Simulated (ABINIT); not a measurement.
**WO3 (Pm-3m): G0W0 with ABINIT, start to end**

Wanted: ground state, empty states, screening and self-energy for WO3 (Pm-3m).

Method: LDA and many-body steps on it, plane waves, in ABINIT 10.8.3.

**1. The starting structure**

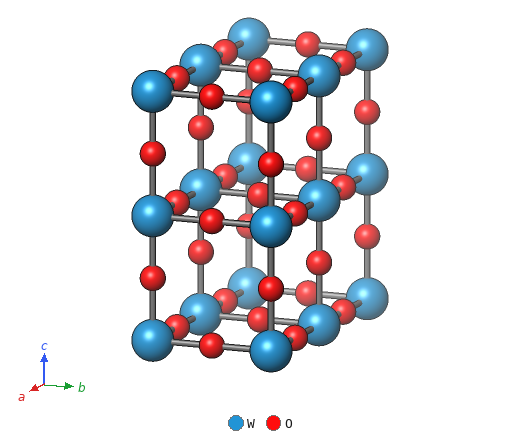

The starting structure, seen slightly off an axis (tungsten blue, oxygen red). 2×1×2 cells are drawn. Some periodic images of atoms are drawn too.

The cell and positions are those that the Materials Project relaxed with its own functionals (PBE, PBE+U or r2SCAN), kept fixed. Spin-orbit coupling is left out unless a step names it.

**2. Ground state**

This step: ABINIT 10.8.3; DFT, LDA, plane waves, norm-conserving pseudopotentials.

The ground-state density comes first.

Contents of run.abi:

```
acell 3*1.0 Angstrom
rprim 
  3.806204750000 0.000000000000 0.000000000000
  0.000000000000 3.806204750000 0.000000000000
  0.000000000000 0.000000000000 3.806204750000
ntypat 2
znucl 74 8
natom 4
typat 1 2 2 2
xred 
  0.000000000000 0.000000000000 0.000000000000
  0.000000000000 0.000000000000 0.500000000000
  0.000000000000 0.500000000000 0.000000000000
  0.500000000000 0.000000000000 0.000000000000
pp_dirpath "pseudos"
pseudos "W.upf, O.upf"
ecut 36
ngkpt 6 6 6
nshiftk 1
shiftk 0 0 0
kptopt 1
chksymbreak 0
nband 22
occopt 1
tolvrs 1e-10
nstep 60
prtwf 0
optforces 0
optstress 0
indata_prefix "in"
outdata_prefix "out"
tmpdata_prefix "tmp"
```

On the command line:

```console
$ OMP_NUM_THREADS=1 mpirun -n 8 abinit run.abi > log
```

Numbers of over 12 decimals in the logs are rounded to 6 here.

What it wrote:

```text
.Version 10.8.3 of ABINIT. v10.8.2 released Aug 2026.

 Symmetries : space group Pm -3 m (#221); Bravais cP (primitive cubic)
================================================================================
 Values of the parameters that define the memory need of the present run
     intxc =       0    ionmov =       0      iscf =       7    lmnmax =       8
     lnmax =       8     mgfft =      40  mpssoang =       4    mqgrid =    3001
     natom =       4  nloc_mem =       1    nspden =       1   nspinor =       1
    nsppol =       1      nsym =      48    n1xccc =    2501    ntypat =       2
    occopt =       1   xclevel =       1
-    mband =          22        mffmem =           1         mkmem =           3
       mpw =        3872          nfft =       64000          nkpt =          20
================================================================================
  Rough estimation (10% accuracy) of disk space for files :
================================================================================

--------------------------------------------------------------------------------
------------- Echo of variables that govern the present computation ------------
--------------------------------------------------------------------------------
 -outvars: echo values of preprocessed input variables --------
            acell      1.8897261259E+00  1.8897261259E+00  1.8897261259E+00 Bohr

      chksymbreak           0
             ecut      3.60000000E+01 Hartree
-          fftalg         312

              ixc       -1012
              kpt      0.00000000E+00  0.00000000E+00  0.00000000E+00
                       1.66666667E-01  0.00000000E+00  0.00000000E+00
                       3.33333333E-01  0.00000000E+00  0.00000000E+00
                       5.00000000E-01  0.00000000E+00  0.00000000E+00
                       1.66666667E-01  1.66666667E-01  0.00000000E+00
                       3.33333333E-01  1.66666667E-01  0.00000000E+00
                       5.00000000E-01  1.66666667E-01  0.00000000E+00
                       3.33333333E-01  3.33333333E-01  0.00000000E+00
                       5.00000000E-01  3.33333333E-01  0.00000000E+00
   [... 9 further rows ...]
                       5.00000000E-01  5.00000000E-01  3.33333333E-01
                       5.00000000E-01  5.00000000E-01  5.00000000E-01
         kptrlatt        6    0    0      0    6    0      0    0    6
          kptrlen      4.31561073E+01
P           mkmem           3
            natom           4
            nband          22
            ngfft          40      40      40
             nkpt          20
            nstep          60
             nsym          48
           ntypat           2
              occ      2.000000  2.000000  2.000000  2.000000  2.000000  2.000000
                       2.000000  2.000000  2.000000  2.000000  2.000000  2.000000
                       2.000000  2.000000  2.000000  2.000000  0.000000  0.000000
                       0.000000  0.000000  0.000000  0.000000
        optforces           0
        optstress           0
            prtwf           0
            rprim      3.8062047500E+00  0.0000000000E+00  0.0000000000E+00
[...]
spgroup         221

           tolvrs      1.00000000E-10

             xred      0.0000000000E+00  0.0000000000E+00  0.0000000000E+00
[...]
znucl       74.00000    8.00000

================================================================================

 chkinp: Checking input parameters for consistency.

================================================================================
== DATASET  1 ==================================================================
-   mpi_nproc: 8, omp_nthreads: 1 (-1 if OMP is not activated)

--- !DatasetInfo
iteration_state: {dtset: 1, }
dimensions: {natom: 4, nkpt: 20, mband: 22, nsppol: 1, nspinor: 1, nspden: 1, mpw: 3872, }
cutoff_energies: {ecut:  36.0, pawecutdg:  -1.0, }
electrons: {nelect:   3.20000000E+01, charge:   0.00000000E+00, occopt:   1.00000000E+00, tsmear:   1.00000000E-02, }

 Real(R)+Recip(G) space primitive vectors, cartesian coordinates (Bohr,Bohr^-1):
 R(1)=  7.1926846  0.0000000  0.0000000  G(1)=  0.1390301  0.0000000  0.0000000
 R(2)=  0.0000000  7.1926846  0.0000000  G(2)=  0.0000000  0.1390301  0.0000000
 R(3)=  0.0000000  0.0000000  7.1926846  G(3)=  0.0000000  0.0000000  0.1390301
 Unit cell volume ucvol=  3.7211146E+02 bohr^3
 Angles (23,13,12)=  9.00000000E+01  9.00000000E+01  9.00000000E+01 degrees

 getcut: wavevector=  0.0000  0.0000  0.0000  ngfft=  40  40  40
         ecut(hartree)=     36.000   => boxcut(ratio)=   2.05898

--- Pseudopotential description ------------------------------------------------
- W Generated using ONCVPSP code by D. R. Hamann
- 74.00000  14.00000  180309                  znucl, zion, pspdat
12 -1012 3 -1 1380                            pspcod,pspxc,lmax,lloc,mmax
     nproj     2     2     2     2
  pspatm : epsatm=   11.27607432
         --- l  ekb(1:nproj) -->
[...]
pspatm: atomic psp has been read  and splines computed

- O Generated using ONCVPSP code by D. R. Hamann
-  8.00000   6.00000  201201                  znucl, zion, pspdat
12 -1012 2 -1 926                             pspcod,pspxc,lmax,lloc,mmax
     nproj     2     2     1     0
  pspatm : epsatm=    6.27558587
         --- l  ekb(1:nproj) -->
[...]
2   -1.033686
 pspatm: atomic psp has been read  and splines computed

   9.63290622E+02                                ecore*ucvol(ha*bohr**3)
--------------------------------------------------------------------------------

_setup2: Arith. and geom. avg. npw (full set) are    3838.671    3838.653

================================================================================

--- !BeginCycle
iteration_state: {dtset: 1, }
solver: {iscf: 7, nstep: 60, nline: 4, wfoptalg: 0, }
tolerances: {tolvrs: 1.00E-10, }

     iter   Etot(hartree)      deltaE(h)  residm     vres2
 ETOT  1  -124.93490588266    -1.249E+02 2.527E-01 1.438E+03
 ETOT  2  -123.23268081112     1.702E+00 9.850E-02 6.204E+03
 ETOT  3  -125.50482118032    -2.272E+00 2.964E-02 8.231E+01
 ETOT  4  -125.51650341114    -1.168E-02 1.932E-02 3.979E+01
 ETOT  5  -125.52348219160    -6.979E-03 1.538E-02 7.705E+00
 ETOT  6  -125.52591323295    -2.431E-03 1.351E-02 6.079E-02
 ETOT  7  -125.52593251018    -1.928E-05 6.008E-03 4.718E-03
 ETOT  8  -125.52593326201    -7.518E-07 3.724E-03 3.439E-04
 ETOT  9  -125.52593329774    -3.573E-08 1.684E-03 5.285E-05
 ETOT 10  -125.52593331592    -1.818E-08 7.813E-04 4.089E-07
 ETOT 11  -125.52593331600    -7.830E-11 3.293E-04 3.473E-09
 ETOT 12  -125.52593331600     7.105E-14 1.606E-04 4.256E-11

 At SCF step   12       vres2   =  4.26E-11 < tolvrs=  1.00E-10 =>converged.

--- !ResultsGS
iteration_state: {dtset: 1, }
comment   : Summary of ground state results
lattice_vectors:
- [  7.1926846,   0.0000000,   0.0000000, ]
- [  0.0000000,   7.1926846,   0.0000000, ]
- [  0.0000000,   0.0000000,   7.1926846, ]
lattice_lengths: [   7.19268,    7.19268,    7.19268, ]
lattice_angles: [ 90.000,  90.000,  90.000, ] # degrees, (23, 13, 12)
lattice_volume:   3.7211146E+02
convergence: {deltae:  7.105E-14, res2:  4.256E-11, residm:  1.606E-04, diffor:  0.000E+00, }
etotal    :  -1.25525933E+02
entropy   :   0.00000000E+00
fermie    :   1.27486584E-01
cartesian_stress_tensor: null
pressure_GPa: null
xred      :
- [  0.0000E+00,   0.0000E+00,   0.0000E+00,  W]
- [  0.0000E+00,   0.0000E+00,   5.0000E-01,  O]
- [  0.0000E+00,   5.0000E-01,   0.0000E+00,  O]
- [  5.0000E-01,   0.0000E+00,   0.0000E+00,  O]
cartesian_forces: null
force_length_stats: {min: null, max: null, mean: null, }

 Integrated electronic density in atomic spheres:
 ------------------------------------------------
 Atom  Sphere_radius  Integrated_density
[...]
4        2.00000          6.32275012
================================================================================

 ----iterations are completed or convergence reached----

 Mean square residual over all n,k,spin=   82.463E-08; max=  16.062E-05
 reduced coordinates (array xred) for    4 atoms
       0.000000000000      0.000000000000      0.000000000000
       0.000000000000      0.000000000000      0.500000000000
       0.000000000000      0.500000000000      0.000000000000
       0.500000000000      0.000000000000      0.000000000000
 rms dE/dt=  0.0000E+00; max dE/dt=  0.0000E+00; dE/dt below (all hartree)
    1       0.000000000000      0.000000000000      0.000000000000
    2       0.000000000000      0.000000000000      0.000000000000
    3       0.000000000000      0.000000000000      0.000000000000
    4       0.000000000000      0.000000000000      0.000000000000

 cartesian coordinates (angstrom) at end:
    1      0.000000     0.000000     0.000000
    2      0.000000     0.000000     1.903102
    3      0.000000     1.903102     0.000000
    4      1.903102     0.000000     0.000000
 length scales=  1.889726125908  1.889726125908  1.889726125908 bohr
              =  1.000000000000  1.000000000000  1.000000000000 angstroms
 prteigrs : about to open file out_EIG
 Fermi (or HOMO) energy (hartree) =   0.12749   Average Vxc (hartree)=  -0.38549
 Eigenvalues (hartree) for nkpt=  20  k points:
 kpt#   1, nband= 22, wtk=  0.00463, kpt=  0.0000  0.0000  0.0000 (reduced coord)
  -2.62099   -1.30486   -1.30486   -1.30486   -0.53834   -0.50744   -0.50744    0.01231
   0.01231    0.01231    0.08420    0.08420    0.08420    0.08837    0.08837    0.08837
   0.14724    0.14724    0.14724    0.33490    0.33490    0.36615
 prteigrs : prtvol=0 or 1, do not print more k-points.

--- !EnergyTerms
iteration_state     : {dtset: 1, }
comment             : Components of total free energy in Hartree
kinetic             :  5.31384104913143E+01
hartree             :  3.66852544276441E+01
xc                  : -2.86712977226158E+01
Ewald energy        : -7.20671786801672E+01
psp_core            :  2.58871529363210E+00
local_psp           : -1.21940556100706E+02
non_local_psp       :  4.74071897489861E+00
total_energy        : -1.25525933316000E+02
total_energy_eV     : -3.41573465534892E+03
band_energy         : -1.58764782768340E+01

== END DATASET(S) ==============================================================
================================================================================

 -outvars: echo values of variables after computation  --------
           etotal     -1.2552593332E+02
            nband          22
             nkpt          20
          spgroup         221
 [... the other variables as echoed above ...]

 Calculation completed.
```

It took 21 s on 8 MPI ranks of Arm Neoverse N1, shared host; peak memory 0.56 GiB.

This step gave:

```yaml
total_energy: -3415.7347 eV
gap: 0.5374 eV
k_of_the_valence_top: 0.5, 0.5, 0.5
k_of_the_conduction_bottom: 0, 0, 0
least_direct_gap: 1.602 eV
```

The gap is indirect, with the least direct gap 1.06 eV higher.

(Part 1 of 3 ends here.)

[Paths, hosts, dates, memory and timing lines, banners, echoed tables and standing remarks are left out of the program output.]

[Logs are printed without paths, hosts, clocks, repeated set-up lines and the standing remarks that a program may print on its own settings, such as how far it seeks lower states.]

[Runs of the session that timed out or met a known fault of the program may be left out.]

[Hosts, paths, dates, database ids (printed as entryN), source tags and the programs' standing remarks are cut or masked in the printed files.]

[G0W0 gaps are taken among the corrected bands and points alone; a level outside them can change the order at an edge.]

[Where the unnamed code stands beside ABINIT at settings called matched, ABINIT's density can come from a denser mesh and the files from another edition; pairs whose starting gaps differed by over 0.03 eV were left out, so agreement reads better than it is.]
